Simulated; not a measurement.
# Cd_Al in AlN (F-43m), charge 0

One charge state (0) of a substitutional impurity in AlN (F-43m), run in a cell of 54 host atoms with 1 Al taken out and 1 Cd put in.

Calculated with an electronic-structure code; plane-wave PAW DFT, r2SCAN; relaxation and single points of a defect supercell.

## (1) Set-up

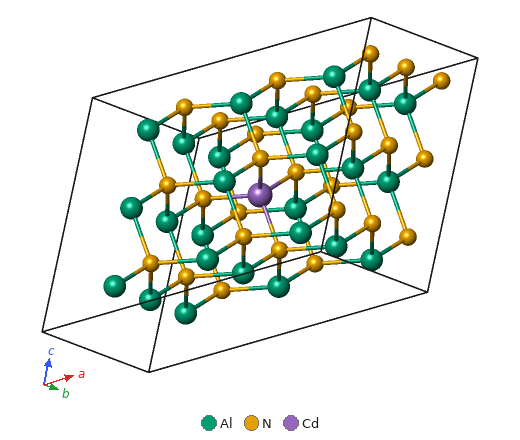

Start, viewed slightly off an axis; aluminium teal, nitrogen orange, cadmium purple.

The cell holds 54 atoms: 26 Al, 27 N and 1 Cd. Cell: a = 9.269 Å, b = 9.269 Å, c = 9.269 Å, α = 60.0°, β = 60.0°, γ = 60.0°. It derives from AlN (space group F-43m). Nearest the centre at fractional (0.333, 0.667, 0.667): Cd35 at 0.00 Å, N34 at 1.89 Å, N30 at 1.89 Å, N18 at 1.89 Å, N36 at 1.89 Å, Al23 at 3.09 Å, Al31 at 3.09 Å, Al5 at 3.09 Å.

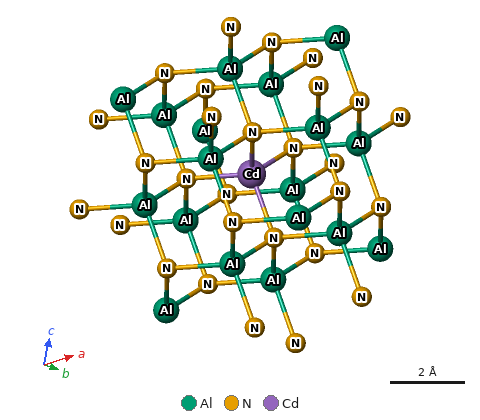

The atoms within 5 Å of the centre.

Structure file:

```xyz
54
Lattice="0.0000 6.5542 6.5542 6.5542 0.0000 6.5542 6.5542 6.5542 0.0000" Properties=species:S:1:pos:R:3 pbc="T T T"
Al    0.0000    0.0000    0.0000
N     1.0924    1.0924    1.0924
Al    2.1847    2.1847    0.0000
N     3.2771    3.2771    1.0924
Al    4.3695    4.3695    0.0000
N     5.4618    5.4618    1.0924
Al    2.1847    0.0000    2.1847
N     3.2771    1.0924    3.2771
Al    4.3695    2.1847    2.1847
N     5.4618    3.2771    3.2771
Al    6.5542    4.3695    2.1847
N     7.6466    5.4618    3.2771
Al    4.3695    0.0000    4.3695
N     5.4618    1.0924    5.4618
Al    6.5542    2.1847    4.3695
N     7.6466    3.2771    5.4618
Al    8.7389    4.3695    4.3695
N     9.8313    5.4618    5.4618
Al    0.0000    2.1847    2.1847
N     1.0924    3.2771    3.2771
Al    2.1847    4.3695    2.1847
N     3.2771    5.4618    3.2771
Al    4.3695    6.5542    2.1847
N     5.4618    7.6466    3.2771
Al    2.1847    2.1847    4.3695
N     3.2771    3.2771    5.4618
Al    4.3695    4.3695    4.3695
N     5.4618    5.4618    5.4618
Al    6.5542    6.5542    4.3695
N     7.6466    7.6466    5.4618
Al    4.3695    2.1847    6.5542
N     5.4618    3.2771    7.6466
Al    6.5542    4.3695    6.5542
N     7.6466    5.4618    7.6466
Cd    8.7389    6.5542    6.5542
N     9.8313    7.6466    7.6466
Al    0.0000    4.3695    4.3695
N     1.0924    5.4618    5.4618
Al    2.1847    6.5542    4.3695
N     3.2771    7.6466    5.4618
Al    4.3695    8.7389    4.3695
N     5.4618    9.8313    5.4618
Al    2.1847    4.3695    6.5542
N     3.2771    5.4618    7.6466
Al    4.3695    6.5542    6.5542
N     5.4618    7.6466    7.6466
Al    6.5542    8.7389    6.5542
N     7.6466    9.8313    7.6466
Al    4.3695    4.3695    8.7389
N     5.4618    5.4618    9.8313
Al    6.5542    6.5542    8.7389
N     7.6466    7.6466    9.8313
Al    8.7389    8.7389    8.7389
N     9.8313    9.8313    9.8313
```

The host's dielectric constants go in as inputs: 4.64 for the electrons alone, 8.51 with the ions, computed on the host (DFPT, PBEsol, on the r2SCAN cell), and a cell off the functional's own equilibrium shifts the ionic part.

The cell's shortest repeat is 9.3 Å.

Spin is on, and the cell's moment is fixed at 1 μB.

## (2) Relaxation, r2SCAN

Random displacements of about 0.05 Å break the site symmetry at the start, so that the relaxation can reach a distorted minimum if there is one. Forces are taken at one point at (¼, ¼, ¼). The electron count is odd, so at least one spin is unpaired; this run locks the moment at 1 μB.

q0_M1.relax/input.yaml reads:

```yaml
crystal:
  lattice:
    - [0.0, 6.55418986, 6.55418986]
    - [6.55418986, 0.0, 6.55418986]
    - [6.55418986, 6.55418986, 0.0]
  atoms:
    - { symbol: Al, position: [0.0, 0.0, 0.0] }
    - { symbol: "N", position: [0.08333333, 0.08333333, 0.08333333] }
    - { symbol: Al, position: [0.0, 0.0, 0.33333333] }
    - { symbol: "N", position: [0.08333333, 0.08333333, 0.41666667] }
    - { symbol: Al, position: [0.0, 0.0, 0.66666667] }
    - { symbol: "N", position: [0.08333333, 0.08333333, 0.75] }
    - { symbol: Al, position: [0.0, 0.33333333, 0.0] }
    - { symbol: "N", position: [0.08333333, 0.41666667, 0.08333333] }
    - { symbol: Al, position: [0.0, 0.33333333, 0.33333333] }
    - { symbol: "N", position: [0.08333333, 0.41666667, 0.41666667] }
    - { symbol: Al, position: [0.0, 0.33333333, 0.66666667] }
    - { symbol: "N", position: [0.08333333, 0.41666667, 0.75] }
    - { symbol: Al, position: [0.0, 0.66666667, 0.0] }
    - { symbol: "N", position: [0.08333333, 0.75, 0.08333333] }
    - { symbol: Al, position: [0.0, 0.66666667, 0.33333333] }
    - { symbol: "N", position: [0.08333333, 0.75, 0.41666667] }
    - { symbol: Al, position: [0.0, 0.66666667, 0.66666667] }
    - { symbol: "N", position: [0.08333333, 0.75, 0.75] }
    - { symbol: Al, position: [0.33333333, 0.0, 0.0] }
    - { symbol: "N", position: [0.41666667, 0.08333333, 0.08333333] }
    - { symbol: Al, position: [0.33333333, 0.0, 0.33333333] }
    - { symbol: "N", position: [0.41666667, 0.08333333, 0.41666667] }
    - { symbol: Al, position: [0.33333333, 0.0, 0.66666667] }
    - { symbol: "N", position: [0.41666667, 0.08333333, 0.75] }
    - { symbol: Al, position: [0.33333333, 0.33333333, 0.0] }
    - { symbol: "N", position: [0.41666667, 0.41666667, 0.08333333] }
    - { symbol: Al, position: [0.33333333, 0.33333333, 0.33333333] }
    - { symbol: "N", position: [0.41666667, 0.41666667, 0.41666667] }
    - { symbol: Al, position: [0.33333333, 0.33333333, 0.66666667] }
    - { symbol: "N", position: [0.41666667, 0.41666667, 0.75] }
    - { symbol: Al, position: [0.33333333, 0.66666667, 0.0] }
    - { symbol: "N", position: [0.41666667, 0.75, 0.08333333] }
    - { symbol: Al, position: [0.33333333, 0.66666667, 0.33333333] }
    - { symbol: "N", position: [0.41666667, 0.75, 0.41666667] }
    - { symbol: Cd, position: [0.33333333, 0.66666667, 0.66666667] }
    - { symbol: "N", position: [0.41666667, 0.75, 0.75] }
    - { symbol: Al, position: [0.66666667, 0.0, 0.0] }
    - { symbol: "N", position: [0.75, 0.08333333, 0.08333333] }
    - { symbol: Al, position: [0.66666667, 0.0, 0.33333333] }
    - { symbol: "N", position: [0.75, 0.08333333, 0.41666667] }
    - { symbol: Al, position: [0.66666667, 0.0, 0.66666667] }
    - { symbol: "N", position: [0.75, 0.08333333, 0.75] }
    - { symbol: Al, position: [0.66666667, 0.33333333, 0.0] }
    - { symbol: "N", position: [0.75, 0.41666667, 0.08333333] }
    - { symbol: Al, position: [0.66666667, 0.33333333, 0.33333333] }
    - { symbol: "N", position: [0.75, 0.41666667, 0.41666667] }
    - { symbol: Al, position: [0.66666667, 0.33333333, 0.66666667] }
    - { symbol: "N", position: [0.75, 0.41666667, 0.75] }
    - { symbol: Al, position: [0.66666667, 0.66666667, 0.0] }
    - { symbol: "N", position: [0.75, 0.75, 0.08333333] }
    - { symbol: Al, position: [0.66666667, 0.66666667, 0.33333333] }
    - { symbol: "N", position: [0.75, 0.75, 0.41666667] }
    - { symbol: Al, position: [0.66666667, 0.66666667, 0.66666667] }
    - { symbol: "N", position: [0.75, 0.75, 0.75] }
  host:
    repeats: [3, 3, 3]
    atoms:
      - { symbol: Al, position: [0.0, 0.0, 0.0] }
      - { symbol: "N", position: [0.25, 0.25, 0.25] }
basis:
  ecutwfc: 500
  xc_grid: 2
hamiltonian:
  xc: r2scan
  pseudopotentials: { kind: paw, paw: { folder: soft_1 } }
kpoints:
  mp_grid: { grid: [1, 1, 1], shift: [0.25, 0.25, 0.25] }
magnetization:
  spin_polarized: true
  initial_magnetization: 1
  spin_locking: { lock_magnetization: hard }
scf:
  occupations: { method: fixed }
  max_iter: 100
output:
  forces: true
  charged_corrections:
    epsilon: 4.64
    static_epsilon: 8.51
    defect_position: [0.333333, 0.666667, 0.666667]
relax:
  f_tol: 0.02
  max_steps: 80
  random_displacement: { amplitude: 0.05, seed: 7410 }
checkpoint:
  write: "../q0_M1.relax.run"
  compress: false
  write_wavefunctions: true
  write_every: 100000
```

Run with:

```
dft run input.yaml --threads 4 --pin off --max-ram 7536MiB --backend cpu --events-out ev --progress --plain --runs-dir out
```

Numbers of over 12 decimals in the logs are rounded to 6 here.

The log of the run:

```text
[... repeated set-up lines and file paths are left out, and long positions are rounded to six places ...]
Warning: This run holds its total moment fixed (magnetization.spin_locking.lock_magnetization: hard) and mixes its density by anderson or broyden (scf.mixing.algorithm, typed or taken by auto). [...]
Engine: dft, aarch64-unknown-linux-gnu
Pseudopotentials: kind: paw
Pseudopotential: Al, paw, valence charge 3, recommended cutoff 500 eV (meta_gga), soft_1/Al.paw
Pseudopotential: N, paw, valence charge 5, recommended cutoff 500 eV (meta_gga), soft_1/N.paw
Pseudopotential: Cd, paw, valence charge 20, recommended cutoff 500 eV (meta_gga), soft_1/Cd.paw
Functional definition: r2SCAN
  parameter k0 = 0.174
  parameter k1 = 0.065
  parameter a1 = 4.9479
  exchange = r2scan_x(k0 = k0, k1 = k1, a1 = a1)
  correlation = r2scan_c
Crystal: 54 atoms, lattice volume = 563.102 Å³
Basis set: ecut = 500 eV, 14331 PW (Γ), exchange–correlation on 144×144×144 points (8 copies of the dense FFT grid, shifted against one another)
Bands: 171, of which v1, the nominal top of the filled ones, is band 117 counted from 1 (116 counted from 0)
Symmetry: 1 space group operations
k-points: 1
Non-local potential: Al, projectors of the file, l = 0: 2, l = 1: 2, l = 2: 1
Non-local potential: N, projectors of the file, l = 0: 2, l = 1: 2, l = 2: 1
Non-local potential: Cd, projectors of the file, l = 0: 3, l = 1: 2, l = 2: 2, l = 3: 1
PAW form: soft (Blöchl's): semilocal exchange-correlation on the pseudo side does not see the compensation charge
PAW frozen core: Al, regenerated for the run's functional (the file was generated under x = pbe(κ = 0.804, μ = 0.219515), c = pbe(β = 0.066725))
PAW frozen core: N, regenerated for the run's functional (the file was generated under x = pbe(κ = 0.804, μ = 0.219515), c = pbe(β = 0.066725))
PAW frozen core: Cd, regenerated for the run's functional (the file was generated under x = pbe(κ = 0.804, μ = 0.219515), c = pbe(β = 0.066725))
PAW one-centre angular grid: Al, 302 points (default); XC on 160 Gauss nodes
PAW one-centre angular grid: N, 302 points (default); XC on 160 Gauss nodes
PAW one-centre angular grid: Cd, 590 points (default); XC on 160 Gauss nodes
Initial density: superposition of atomic densities (chi_scale 0.1, normalization cell, long waves kept (reshape's long-wave potential 0.36 eV rms))
Starting moments: Σ|m| = 1 μB on 54 of 54 sites
Initial wavefunctions: pseudopotential atomic-orbital guess
Functional: x = r2scan, c = r2scan; τ floored in thin density (d = 2e-4 eV/Å³)
SCF iter   1: F=—  HF=-32812.370022 eV  |F-HF|=—  |Δ(HF+E_count)|=         —  Δρ=6.85e-2 (↑6.85e-2 ↓6.73e-2)  dr2=1.34e2  dr2_τ=3.62e0  dr2_m=7.91e-2  M=1.000 μB ∫|m|=1.006 μB  β_m=1.20  ethr=3.10e-3  ⟨swp⟩=5.0  Hψ=1101  notcnv=0  defer=100
preconditioner: auto → Resta (q_TF=auto, 2.355 Å⁻¹)  ε∞=3.3  [insulator: Δε(μ)=0.103 eV  Ē_g=15.395 eV  n_scr=136 (ndim 8)  ℏωp=23.5 eV  f_vac=0.000  ε∞_Penn≈3.3]
spin=Collinear: Resta preconditioning applied to the charge; magnetization (m = ρ↑ − ρ↓) channel mixes plain (no charge-response kernel on spin).
SCF iter   2: F=—  HF=-32786.448329 eV  |F-HF|=—  |Δ(HF+E_count)|=    2.59e1  Δρ=3.69e-2 (↑3.57e-2 ↓3.69e-2)  dr2=3.63e1  dr2_τ=3.14e-1  dr2_m=2.28e-1  M=1.000 μB ∫|m|=1.255 μB  β_m=1.20  ethr=3.10e-3  ⟨swp⟩=3.0  Hψ=606  notcnv=0  defer=103  κ⁻¹=1.0e0(r=1)
SCF iter   3: F=—  HF=-32782.129404 eV  |F-HF|=—  |Δ(HF+E_count)|=    4.32e0  Δρ=1.89e-2 (↑1.89e-2 ↓1.83e-2)  dr2=5.10e0  dr2_τ=7.11e-2  dr2_m=9.52e-2  M=1.000 μB ∫|m|=1.299 μB  β_m=1.20  ethr=3.10e-3  ⟨swp⟩=2.5  Hψ=593  notcnv=0  defer=101  κ⁻¹=1.1e-1(r=2)
SCF iter   4: F=—  HF=-32782.872044 eV  |F-HF|=—  |Δ(HF+E_count)|=   7.43e-1  Δρ=1.27e-2 (↑1.26e-2 ↓1.27e-2)  dr2=1.86e0  dr2_τ=2.68e-2  dr2_m=7.71e-3  M=1.000 μB ∫|m|=1.200 μB  β_m=1.20  ethr=2.19e-3  ⟨swp⟩=2.5  Hψ=415  notcnv=0  defer=105  κ⁻¹=1.0e-2(r=3)
SCF iter   5: F=—  HF=-32783.062978 eV  |F-HF|=—  |Δ(HF+E_count)|=   1.91e-1  Δρ=6.05e-3 (↑4.93e-3 ↓6.05e-3)  dr2=3.77e-1  dr2_τ=5.61e-3  dr2_m=1.49e-2  M=1.000 μB ∫|m|=1.162 μB  β_m=1.20  ethr=7.98e-4  ⟨swp⟩=2.0  Hψ=305  notcnv=0  defer=104  κ⁻¹=3.7e-3(r=4)
SCF iter   6: F=—  HF=-32783.095969 eV  |F-HF|=—  |Δ(HF+E_count)|=   3.30e-2  Δρ=3.40e-3 (↑2.37e-3 ↓3.40e-3)  dr2=1.18e-1  dr2_τ=1.01e-3  dr2_m=4.42e-3  M=1.000 μB ∫|m|=1.162 μB  β_m=1.20  ethr=1.62e-4  ⟨swp⟩=2.0  Hψ=442  notcnv=0  defer=105  κ⁻¹=1.1e-3(r=5)
SCF iter   7: F=—  HF=-32783.114094 eV  |F-HF|=—  |Δ(HF+E_count)|=   1.81e-2  Δρ=4.24e-3 (↑1.90e-3 ↓4.24e-3)  dr2=1.23e-1  dr2_τ=1.27e-3  dr2_m=1.25e-2  M=1.000 μB ∫|m|=1.162 μB  β_m=1.20  ethr=5.08e-5  ⟨swp⟩=2.5  Hψ=443  notcnv=0  defer=105  κ⁻¹=3.2e-4(r=6)
SCF iter   8: F=—  HF=-32783.119136 eV  |F-HF|=—  |Δ(HF+E_count)|=   5.04e-3  Δρ=4.61e-3 (↑1.89e-3 ↓4.61e-3)  dr2=1.46e-1  dr2_τ=1.47e-3  dr2_m=1.56e-2  M=1.000 μB ∫|m|=1.158 μB  β_m=1.20  ethr=5.08e-5  ⟨swp⟩=1.5  Hψ=301  notcnv=0  defer=105  κ⁻¹=1.1e-5(r=7)
SCF iter   9: F=—  HF=-32783.117646 eV  |F-HF|=—  |Δ(HF+E_count)|=   1.49e-3  Δρ=4.61e-3 (↑1.90e-3 ↓4.61e-3)  dr2=1.45e-1  dr2_τ=1.63e-3  dr2_m=1.69e-2  M=1.000 μB ∫|m|=1.164 μB  β_m=1.20  ethr=5.08e-5  ⟨swp⟩=2.0  Hψ=244  notcnv=0  defer=100  κ⁻¹=7.2e-6(r=8)
[...]
relax step   4: F+E_penalty+E_count = -32786.97152423 eV  Δ(F+E_penalty+E_count) = -2.261e-1 eV  max|allowed force component| = 2.490e-1 eV/Å  Δτ_max = 0.1952 Å  (10 SCF iters, dr2 threshold 1.00e-4 eV, accepted)
relax step   5: F+E_penalty+E_count = -32786.99011559 eV  Δ(F+E_penalty+E_count) = -1.859e-2 eV  max|allowed force component| = 3.623e-2 eV/Å  Δτ_max = 0.0332 Å  (10 SCF iters, dr2 threshold 3.88e-6 eV, accepted)
relax step   6: F+E_penalty+E_count = -32786.99096407 eV  Δ(F+E_penalty+E_count) = -8.485e-4 eV  max|allowed force component| = 1.306e-2 eV/Å  Δτ_max = 0.0083 Å  (9 SCF iters, accepted)
relax step   7: F+E_penalty+E_count = -32786.99103963 eV  Δ(F+E_penalty+E_count) = -7.556e-5 eV  max|allowed force component| = 7.157e-3 eV/Å  Δτ_max = 0.0026 Å  (9 SCF iters, accepted)
[...]
relax step   8: F+E_penalty+E_count = -32786.99105096 eV  Δ(F+E_penalty+E_count) = -1.133e-5 eV  max|allowed force component| = 3.566e-3 eV/Å  Δτ_max = 0.0004 Å  (7 SCF iters, accepted)
NSCF: frozen V_eff on 1 k-points
the band table was solved once a step of the walk had ended and its energy, with any forces and stress, was formed, with the checks that follow a solve (1910 applications of the Hamiltonian). They found nothing against the state; [...]
iter 1 solved again at ethr=2.91e-12 eV; its pass at ethr=3.10e-3 eV (dr2=6.78e-9 eV) is discarded
SCF iter   1: F=—  HF=-32786.991051 eV  |F-HF|=—  |Δ(HF+E_count)|=         —  Δρ=6.79e-7 (↑6.59e-7 ↓6.79e-7)  dr2=6.79e-9  dr2_τ=5.67e-11  dr2_m=4.41e-11  M=1.000 μB ∫|m|=1.188 μB  β_m=1.20  ethr=2.91e-12  ⟨swp⟩=1.5  Hψ=953  notcnv=0
SCF iter   2: F=-32786.991051 eV  HF=-32786.991051 eV  |F-HF|=5.31e-10  |Δ(HF+E_count)|=  6.77e-10  Δρ=5.08e-7 (↑4.86e-7 ↓5.08e-7)  dr2=3.80e-9  dr2_τ=2.98e-11  dr2_m=6.28e-12  M=1.000 μB ∫|m|=1.188 μB  ethr=2.91e-12  ⟨swp⟩=2.0  Hψ=581  notcnv=0
SCF 9 converged in 2 iterations: F = -32786.991051 eV  dr2 = 3.80e-9
NSCF: frozen V_eff on 1 k-points
the band table was solved once a step of the walk had ended and its energy, with any forces and stress, was formed, with the checks that follow a solve (1319 applications of the Hamiltonian). They found nothing against the state; [...]
SCF converged after 2 iterations
Stability not checked: this state was not tested for a lower state beside it, because the mixer in use, unlike msr1, does not test its closes by its own steps (another_mixer; see scf.mixing.algorithm and scf.lower_state_search)
Magnetization: 1.0000 μB (117.0000 up, 116.0000 down)
Absolute magnetization: 1.1946 μB (∫|ρ↑−ρ↓|, with the PAW one-centre terms)
Spin contamination: 0.0073 ħ² per cell (⟨S²⟩ above its minimum at these occupations)
Per-site moments (μB) at R_I (Å): [(-1.4367845256519728e-5, 0.779402), (-0.000243793, 0.779866), (1.4731329086901427e-5, 0.779491), [... 51 left out ...]
Free energy (F): -32786.991051 eV
Harris-Foulkes:  -32786.991051 eV  (|F-HF|=5.31e-10)
Internal energy: -32786.991051 eV  (E = F + TS)
E sigma→0 (E₀):  -32786.991051 eV
Fermi energy:    7.801668 (↑ 7.619729, ↓ 7.801668) eV
--- Per-component energies (eV) ---
  E_band       = -136.861007
  E_kinetic    = 4691.222025
  E_local      = -10422.911301  (includes V_loc(G=0)·N_el)
  E_nonlocal   = 1291.615914
  E_hartree    = 4364.526357
  E_xc         = -2715.067131
  E_vxc        = -3369.461897  (∫ρ·V_xc dr)
  E_paw        = -19981.696350  (= ΣΔE_a)
  E_vpaw       = -1239.334061  (= ΣTr[D̂ρ^β])
  E_aug_tail   = -0.000209  (compensation charges beyond the density's cutoff)
  E_vtau       = 182.955495  (kinetic-family band-sum trace: ∫τ·v_τ [+ j·A + Jᵃ·Aᵃ] dr)
  E_ewald      = -10011.754530
  E_core_change = -2.925825  (= ΣΔE_core)
  E_smearing   = -0.000000  (= −TS)
  E_closure    = 0.000000  (closes the sum)
  Σ components = -32786.991051   (vs F -32786.991051, Δ=0.00e0)
--- Forces (eV/Å), atoms counted from 1 ---
  atom   1  Al     0.00046645    -0.00001813     0.00009419
  atom   2  N     -0.00016780     0.00031002    -0.00035679
  [... 2 atoms left out ...]
  atom   5  Al     0.00079440    -0.00100080     0.00347668
  [... 7 atoms left out ...]
  atom  13  Al     0.00041856     0.00224536    -0.00063602
  [... 4 atoms left out ...]
  atom  18  N      0.00045637    -0.00019364    -0.00192015
  [... 4 atoms left out ...]
  atom  23  Al     0.00040660    -0.00003833     0.00113732
  [... 6 atoms left out ...]
  atom  30  N      0.00144227    -0.00038534    -0.00111292
  atom  31  Al     0.00003080     0.00049518     0.00004379
  [... 2 atoms left out ...]
  atom  34  N      0.00126977    -0.00011548    -0.00050067
  atom  35  Cd    -0.00000850    -0.00075621     0.00111073
  atom  36  N      0.00038831     0.00048980    -0.00013943
  [... 16 atoms left out ...]
  atom  53  Al    -0.00007760    -0.00040816    -0.00012296
  [... 1 atom left out ...]
  max |Σ_I F_I| component: 6.64e-3 eV/Å
--- Band table (eV) ---
  k-point 0 ↑: bands = ["-96.1371", "-56.4024", "-56.2628", "-56.2147", [... 163 left out ...] "18.4913", "18.5780", "19.0558", "19.1901"]
  k-point 0 ↓: bands = ["-96.0691", "-56.2999", "-56.2030", "-56.1816", [... 163 left out ...] "18.5405", "18.5924", "19.0643", "19.1977"]
--- Relaxed structure (8 steps of the walk, 8 accepted, 0 SCFs on fresh bases) ---
  F+E_penalty+E_count = -32786.99105096 eV   max|allowed force component| = 3.566e-3 eV/Å
  atoms:
    - { symbol: Al, position: [0.000136, -0.000222, -0.000387] }
    - { symbol: N, position: [0.083528, 0.083897, 0.083066] }
    [... 2 atoms left out ...]
    - { symbol: Al, position: [-0.001482, 0.001876, 0.666348] }
    [... 7 atoms left out ...]
    - { symbol: Al, position: [-0.003907, 0.667685, 0.002626] }
    [... 4 atoms left out ...]
    - { symbol: N, position: [0.052214, 0.758557, 0.761078] }
    [... 4 atoms left out ...]
    - { symbol: Al, position: [0.334179, 0.001435, 0.667026] }
    [... 6 atoms left out ...]
    - { symbol: N, position: [0.428563, 0.379831, 0.761346] }
    - { symbol: Al, position: [0.333620, 0.668368, 0.001386] }
    [... 2 atoms left out ...]
    - { symbol: N, position: [0.428301, 0.758544, 0.384957] }
    - { symbol: Cd, position: [0.333062, 0.669876, 0.665867] }
    - { symbol: N, position: [0.427848, 0.760325, 0.760669] }
    [... 16 atoms left out ...]
    - { symbol: Al, position: [0.668565, 0.668355, 0.666465] }
    [... 1 atom left out ...]
```

Wall time 3.5 min (4 threads of Arm Neoverse V1, shared host); peak memory 1.9 GiB; 14 min of CPU time.

(Part 1 of 2 ends here.)

[Logs are printed without paths, hosts, clocks, repeated set-up lines and the standing remarks that a program may print on its own settings, such as how far it seeks lower states.]

[Hosts, paths, dates, database ids (printed as entryN), source tags and the programs' standing remarks are cut or masked in the printed files.]

[A defect's name tells the site on which it was built; relaxed atoms can leave that site.]

[For some hosts the program warned that the k-mesh of the response run may be too coarse for force constants and the static dielectric constant; such warnings are not shown here.]
